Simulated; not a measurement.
## Geometry relaxation of CH6OSSi (part 1 of 2)

The run: geometry relaxation of CH6OSSi. Method and program: RKS PBE0-D4/def2-TZVP.

The geometry is a transition state displaced along its imaginary mode. The reaction was set up to form S2–H4 and to break Si1–S2 and O3–H4 (atoms counted from 1 in the order of the input); sticks are drawn by distance alone. Figures and captions count atoms from 1; the log counts them from 0 in places.

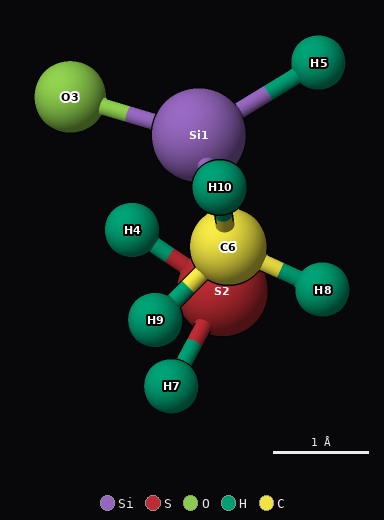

*The starting structure (ball-and-stick view, seen at an oblique angle; atoms are numbered from 1 in the order of the input).*

Bond lengths as drawn: C–H 1.09 Å, C–Si 1.87 Å, H–S 1.15 to 1.34 Å, H–Si 1.50 Å and O–Si 1.50 Å.

The input
```yaml
crystal:
  periodic: [false, false, false]
  atoms:
    - {symbol: Si, position_ang: [-0.595408, -0.456997, -0.569948]}
    - {symbol: S, position_ang: [1.461294, 1.040699, -1.310248]}
    - {symbol: O, position_ang: [0.088051, -1.659690, -1.138839]}
    - {symbol: H, position_ang: [1.525338, -0.054285, -1.646131]}
    - {symbol: H, position_ang: [-1.616111, 0.353419, -1.313868]}
    - {symbol: C, position_ang: [-0.693193, -0.048132, 1.247497]}
    - {symbol: H, position_ang: [2.063522, 0.844306, -0.134628]}
    - {symbol: H, position_ang: [-0.901339, 0.998587, 1.465272]}
    - {symbol: H, position_ang: [0.201286, -0.374067, 1.782563]}
    - {symbol: H, position_ang: [-1.533242, -0.643740, 1.618430]}
basis:
  gaussian: {orbitals: def2-TZVP}
hamiltonian: {xc: pbe0, dispersion: d4}
relax: {f_tol: 0.005, max_steps: 200}
```

Launched with:
```bash
dft run in.yaml --threads 4 --pin off --events-out ev --progress --plain --max-ram 9574MiB
```

The program's output
```
Functional definition: PBE0
  name "PBE0"
  cite "Adamo & Barone, J. Chem. Phys. 110, 6158 (1999) doi:10.1063/1.478522"
  cite "Perdew, Burke & Ernzerhof, Phys. Rev. Lett. 77, 3865 (1996) doi:10.1103/PhysRevLett.77.3865"
  parent pbe
  parameter a = 0.25
  parameter kappa = 0.804
  parameter beta = 0.06672455060314922
  exchange = (1 - a)*pbe_x(kappa = kappa, mu = beta*pi^2/3) + a*exact_x
  correlation = pbe_c(beta = beta)
1134 factors; their error is unknown
mean field evaluation 1: about -21874.1460 eV, gradient 7.8e1 eV
mean field evaluation 2: about -21766.4508 eV, gradient 1.9e2 eV
mean field evaluation 4: about -21885.3219 eV, gradient 1.2e1 eV
mean field evaluation 8: about -21885.6620 eV, gradient 2.6e-1 eV
mean field evaluation 16: about -21885.7174 eV, gradient 7.3e-4 eV
mean field -21885.71737390 eV, -804.2852788188 hartree, gradient 9.4e-6 eV, S^2 0.000000; 0 other end points of the search recorded, 0 dependent functions left out
the calculation of the forces begins
reference -21885.71740404 eV, -804.2852799263 hartree; 25, 25 occupied and 147, 147 virtual orbitals, 1134 factors
relax step   1: F+E_penalty+E_count = -21885.90800335 eV  Δ(F+E_penalty+E_count) = +0.000e0 eV  max|allowed force component| = 8.787e0 eV/Å  Δτ_max = 0.0000 Å  (30 SCF iters, accepted)
these checks for a lower state are left out or cut short: starts, cluster_reference, orbital_swaps, neighbouring_geometries, increment
1134 factors; their error is unknown
mean field -21886.50355833 eV, -804.3141705635 hartree, gradient 2.2e-5 eV, S^2 0.000000; 0 other end points of the search recorded, 0 dependent functions left out
[... from here on the field's lines of each further geometry are left out, up to the last ...]
relax step   2: F+E_penalty+E_count = -21886.69293781 eV  Δ(F+E_penalty+E_count) = -7.849e-1 eV  max|allowed force component| = 1.968e0 eV/Å  Δτ_max = 0.1969 Å  (30 SCF iters, accepted)
relax step   3: F+E_penalty+E_count = -21886.77008733 eV  Δ(F+E_penalty+E_count) = -7.715e-2 eV  max|allowed force component| = 5.079e-1 eV/Å  Δτ_max = 0.1953 Å  (30 SCF iters, accepted)
relax step   4: F+E_penalty+E_count = -21886.72321907 eV  Δ(F+E_penalty+E_count) = +4.687e-2 eV  max|allowed force component| = 1.073e0 eV/Å  Δτ_max = 0.2000 Å  (30 SCF iters, rejected (line search))
relax step   5: F+E_penalty+E_count = -21886.78309176 eV  Δ(F+E_penalty+E_count) = -1.300e-2 eV  max|allowed force component| = 4.369e-1 eV/Å  Δτ_max = 0.0956 Å  (30 SCF iters, accepted)
relax step   6: F+E_penalty+E_count = -21886.78900002 eV  Δ(F+E_penalty+E_count) = -5.908e-3 eV  max|allowed force component| = 8.993e-2 eV/Å  Δτ_max = 0.0630 Å  (30 SCF iters, accepted)
relax step   7: F+E_penalty+E_count = -21886.79352590 eV  Δ(F+E_penalty+E_count) = -4.526e-3 eV  max|allowed force component| = 1.977e-1 eV/Å  Δτ_max = 0.1310 Å  (30 SCF iters, accepted)
relax step   8: F+E_penalty+E_count = -21886.78324470 eV  Δ(F+E_penalty+E_count) = +1.028e-2 eV  max|allowed force component| = 5.268e-1 eV/Å  Δτ_max = 0.1954 Å  (30 SCF iters, rejected (line search))
relax step   9: F+E_penalty+E_count = -21886.79427777 eV  Δ(F+E_penalty+E_count) = -7.519e-4 eV  max|allowed force component| = 2.712e-1 eV/Å  Δτ_max = 0.0977 Å  (30 SCF iters, accepted)
relax step  10: F+E_penalty+E_count = -21886.79829695 eV  Δ(F+E_penalty+E_count) = -4.019e-3 eV  max|allowed force component| = 2.279e-1 eV/Å  Δτ_max = 0.0738 Å  (29 SCF iters, accepted)
relax step  11: F+E_penalty+E_count = -21886.79785026 eV  Δ(F+E_penalty+E_count) = +4.467e-4 eV  max|allowed force component| = 2.544e-1 eV/Å  Δτ_max = 0.1499 Å  (29 SCF iters, rejected (line search))
relax step  12: F+E_penalty+E_count = -21886.80211276 eV  Δ(F+E_penalty+E_count) = -3.816e-3 eV  max|allowed force component| = 6.965e-2 eV/Å  Δτ_max = 0.0731 Å  (30 SCF iters, accepted)
relax step  13: F+E_penalty+E_count = -21886.80404668 eV  Δ(F+E_penalty+E_count) = -1.934e-3 eV  max|allowed force component| = 1.925e-2 eV/Å  Δτ_max = 0.0749 Å  (29 SCF iters, accepted)
relax step  14: F+E_penalty+E_count = -21886.80408004 eV  Δ(F+E_penalty+E_count) = -3.337e-5 eV  max|allowed force component| = 2.098e-1 eV/Å  Δτ_max = 0.1098 Å  (30 SCF iters, accepted)
relax step  15: F+E_penalty+E_count = -21886.80554515 eV  Δ(F+E_penalty+E_count) = -1.465e-3 eV  max|allowed force component| = 4.307e-2 eV/Å  Δτ_max = 0.0149 Å  (32 SCF iters, accepted)
relax step  16: F+E_penalty+E_count = -21886.80599297 eV  Δ(F+E_penalty+E_count) = -4.478e-4 eV  max|allowed force component| = 1.143e-2 eV/Å  Δτ_max = 0.0367 Å  (30 SCF iters, accepted)
relax step  17: F+E_penalty+E_count = -21886.80611139 eV  Δ(F+E_penalty+E_count) = -1.184e-4 eV  max|allowed force component| = 5.310e-2 eV/Å  Δτ_max = 0.0572 Å  (29 SCF iters, accepted)
relax step  18: F+E_penalty+E_count = -21886.80629690 eV  Δ(F+E_penalty+E_count) = -1.855e-4 eV  max|allowed force component| = 3.999e-2 eV/Å  Δτ_max = 0.0244 Å  (30 SCF iters, accepted)
relax step  19: F+E_penalty+E_count = -21886.80641796 eV  Δ(F+E_penalty+E_count) = -1.211e-4 eV  max|allowed force component| = 1.817e-2 eV/Å  Δτ_max = 0.0073 Å  (31 SCF iters, accepted)
relax step  20: F+E_penalty+E_count = -21886.80643095 eV  Δ(F+E_penalty+E_count) = -1.300e-5 eV  max|allowed force component| = 8.213e-3 eV/Å  Δτ_max = 0.0048 Å  (31 SCF iters, accepted)
the calculation of the forces begins
reference -21886.61915834 eV, -804.3184187857 hartree; 25, 25 occupied and 147, 147 virtual orbitals, 1134 factors
relax step  21: F+E_penalty+E_count = -21886.80645290 eV  Δ(F+E_penalty+E_count) = -2.195e-5 eV  max|allowed force component| = 3.299e-3 eV/Å  Δτ_max = 0.0031 Å  (24 SCF iters, accepted)
1134 factors; their error is unknown
mean field evaluation 160: about -21886.5643 eV, gradient 2.4e-1 eV
```

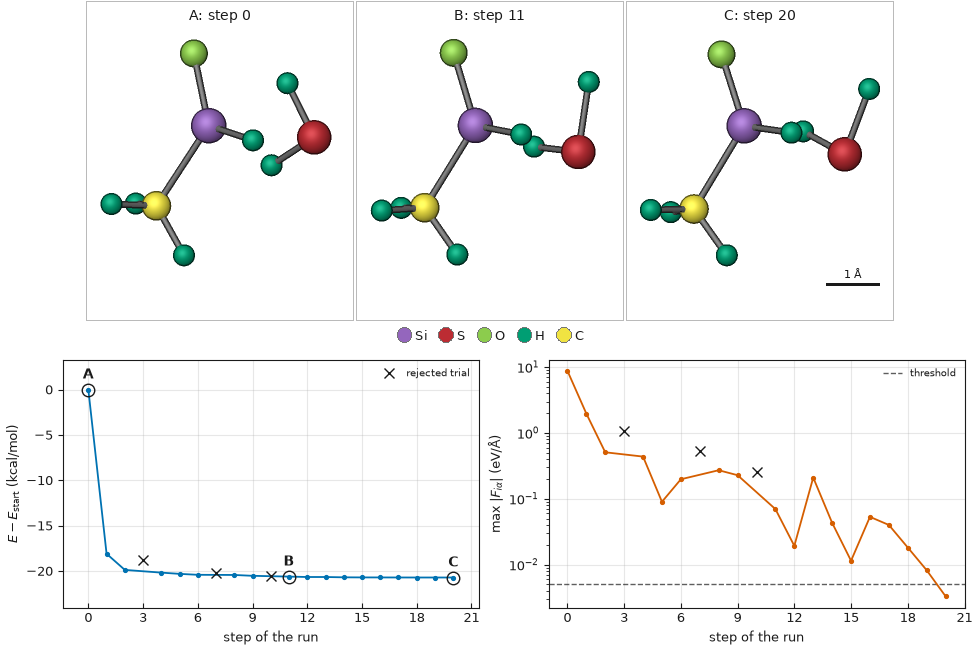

*Frames of the relaxation (ball-and-stick view, seen at a tilt) above the curves, on which the letters mark them (the first geometry is step 0 here and step 1 in the log).*

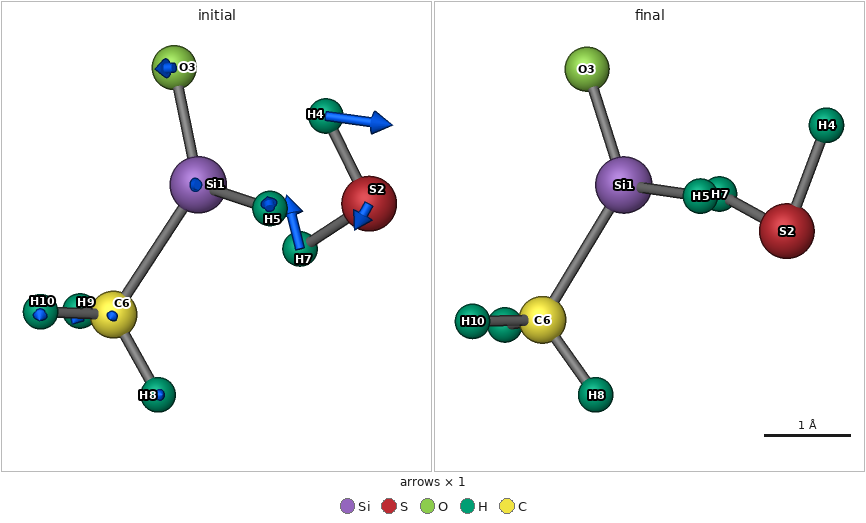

*Before (left) and after (right) the relaxation, at one scale (ball-and-stick view, seen at a tilt). The blue arrows give the displacements, at true length.*

The atom that moves furthest after the best rigid fit is H4 (0.82 Å). Largest moves by element: H 0.82 Å, S 0.37 Å, O 0.28 Å, Si 0.15 Å, C 0.10 Å. Among the contacts that change: S2–H4 1.147 → 1.344 Å, Si1–O3 1.496 → 1.528 Å, S2–H7 1.335 → 1.345 Å, Si1–H5 1.501 → 1.495 Å. Among the angles that change: Si1–C6–H10 104.5° → 108.4°, H4–S2–H7 95.3° → 91.8°, Si1–C6–H8 114.5° → 111.7°. Over 20 geometry steps the energy falls by 20.7 kcal/mol. Largest force component: 8.8 eV/Å at the start, 0.0033 eV/Å at the end. The line search rejected the trial steps at points 3, 7, 10 (counted from 0) and went back. (Atoms are counted from 1 in the order of the input.)

```
mean field -21886.61912792 eV, -804.3184176677 hartree, gradient 1.3e-5 eV, S^2 0.000000; 1 other end points of the search recorded, 0 dependent functions left out
the calculation of the forces begins
reference -21886.61915834 eV, -804.3184187857 hartree; 25, 25 occupied and 147, 147 virtual orbitals, 1134 factors
Total energy: -21886.80648332 eV, -804.3253028518 hartree
Atom 0 at    -0.498612    -0.518713    -0.473660 Å, force    -0.003299    -0.000704    -0.001775 eV/Å
Atom 1 at     1.401740     1.134766    -0.962895 Å, force     0.000496     0.001827     0.000218 eV/Å
Atom 2 at     0.176907    -1.820070    -0.905175 Å, force    -0.001213     0.001304     0.000813 eV/Å
Atom 3 at     1.516214     0.551460    -2.168726 Å, force     0.000254     0.000241    -0.001192 eV/Å
Atom 4 at    -1.446974     0.222158    -1.361141 Å, force     0.002303    -0.001905     0.001802 eV/Å
Atom 5 at    -0.790878    -0.020430     1.295336 Å, force    -0.000253    -0.001292    -0.000269 eV/Å
Atom 6 at     2.248806     0.249897    -0.407164 Å, force     0.001110    -0.000591     0.000237 eV/Å
Atom 7 at    -0.976059     1.052632     1.388384 Å, force    -0.000011     0.000237     0.000244 eV/Å
Atom 8 at     0.047415    -0.305233     1.933927 Å, force    -0.000296     0.000437     0.000627 eV/Å
Atom 9 at    -1.678361    -0.546366     1.661214 Å, force     0.000909     0.000447    -0.000704 eV/Å
Dipole moment:     0.232702     0.892649     0.180993 e Å
```

Trajectory as extended XYZ (Å, eV, eV/Å), 21 frames, from step=1 to step=21
```
10
Properties=species:S:1:pos:R:3:forces:R:3 step=1 energy=-21885.90800
Si   -0.5954   -0.4570   -0.5699   -0.9475   1.9442   0.8422
S     1.4613    1.0407   -1.3102   -0.8099   8.7868   2.4793
O     0.0881   -1.6597   -1.1388    0.6908  -1.7061  -0.6851
H     1.5253   -0.0543   -1.6461    0.9147  -8.5363  -2.6677
H    -1.6161    0.3534   -1.3139    0.0707  -0.1558   0.0351
C    -0.6932   -0.0481    1.2475    0.0253  -0.2812  -0.1633
H     2.0635    0.8443   -0.1346    0.1415  -0.1452   0.1020
H    -0.9013    0.9986    1.4653   -0.0082   0.0790  -0.0945
H     0.2013   -0.3741    1.7826   -0.0277   0.0037  -0.0143
H    -1.5332   -0.6437    1.6184   -0.0498   0.0110   0.1663
10
Properties=species:S:1:pos:R:3:forces:R:3 step=2 energy=-21886.69294
Si   -0.6144   -0.4539   -0.5621   -0.2806   0.7593   0.3525
S     1.4058    1.0899   -1.2608   -0.5835   1.9682   0.8780
O     0.0188   -1.7082   -1.1253    0.2884  -0.7458  -0.3190
H     1.6929   -0.0546   -1.7496    0.5735  -1.9372  -0.8836
H    -1.6398    0.3399   -1.3038    0.0363  -0.0091  -0.0068
C    -0.7074   -0.0570    1.2530   -0.0354  -0.1250  -0.0433
H     2.1019    0.8603   -0.1349   -0.0028  -0.0126  -0.0042
H    -0.8949    0.9997    1.4493   -0.0016   0.0385  -0.0168
H     0.1894   -0.3848    1.7822   -0.0078   0.0126  -0.0096
H    -1.5520   -0.6311    1.6522    0.0134   0.0511   0.0528
10
Properties=species:S:1:pos:R:3:forces:R:3 step=3 energy=-21886.77009
Si   -0.6249   -0.4719   -0.5527    0.1598   0.0104  -0.0757
S     1.3148    1.0837   -1.1992    0.4515  -0.4408  -0.2249
O    -0.0265   -1.7611   -1.1133   -0.0687  -0.1071   0.0020
H     1.8397    0.0037   -1.8644   -0.3584   0.5079   0.2887
H    -1.6228    0.3454   -1.3059   -0.0188  -0.0150   0.0137
C    -0.7114   -0.0576    1.2571   -0.0941  -0.0326   0.0325
H     2.0863    0.8400   -0.1203   -0.1124   0.0425  -0.0515
H    -0.8766    1.0083    1.4335    0.0057  -0.0029  -0.0083
H     0.1847   -0.3876    1.7852    0.0060  -0.0043   0.0013
H    -1.5631   -0.6029    1.6801    0.0293   0.0419   0.0222
10
Properties=species:S:1:pos:R:3:forces:R:3 step=4 energy=-21886.72322 accepted=F
Si   -0.5015   -0.4728   -0.5292   -1.0726   0.0260  -0.0452
S     1.3403    1.1148   -1.1534   -0.0870   0.0871   0.0469
O    -0.0230   -1.7910   -1.1259    0.5182  -0.2371   0.1117
H     1.7226    0.1206   -1.9768    0.0816  -0.0209   0.0608
H    -1.5609    0.2626   -1.2729    0.0499   0.2844  -0.1097
C    -0.7393   -0.0485    1.2728    0.4450  -0.0383   0.0235
H     2.1486    0.7326   -0.1492    0.0596  -0.0850  -0.0817
H    -0.8884    1.0251    1.4182    0.0327  -0.0105  -0.0258
H     0.1246   -0.3807    1.8535   -0.0486   0.0423   0.1440
H    -1.6229   -0.5625    1.6630    0.0211  -0.0479  -0.1244
10
Properties=species:S:1:pos:R:3:forces:R:3 step=5 energy=-21886.78309
Si   -0.5993   -0.4824   -0.5591   -0.0654   0.0475  -0.0100
S     1.3384    1.1333   -1.1871    0.1799  -0.4369  -0.0507
O    -0.0240   -1.7874   -1.1099    0.0476   0.0513   0.0139
H     1.7458    0.0167   -1.8524   -0.0961   0.3401   0.1461
H    -1.5970    0.3309   -1.3192    0.0140  -0.0258   0.0128
C    -0.7003   -0.0565    1.2499   -0.0307  -0.0329   0.0136
H     2.0674    0.8083   -0.0990   -0.0668   0.0415  -0.1122
H    -0.8546    1.0132    1.4132    0.0090  -0.0044  -0.0146
H     0.1860   -0.3900    1.7932   -0.0049   0.0009  -0.0098
H    -1.5622   -0.5860    1.6705    0.0134   0.0185   0.0110
```

The PBE0-D4/def2-TZVP run behind this (10 atoms in its input) took 45 s on 4 threads of Arm Neoverse V2. The host was shared with other jobs. The program was a development build.
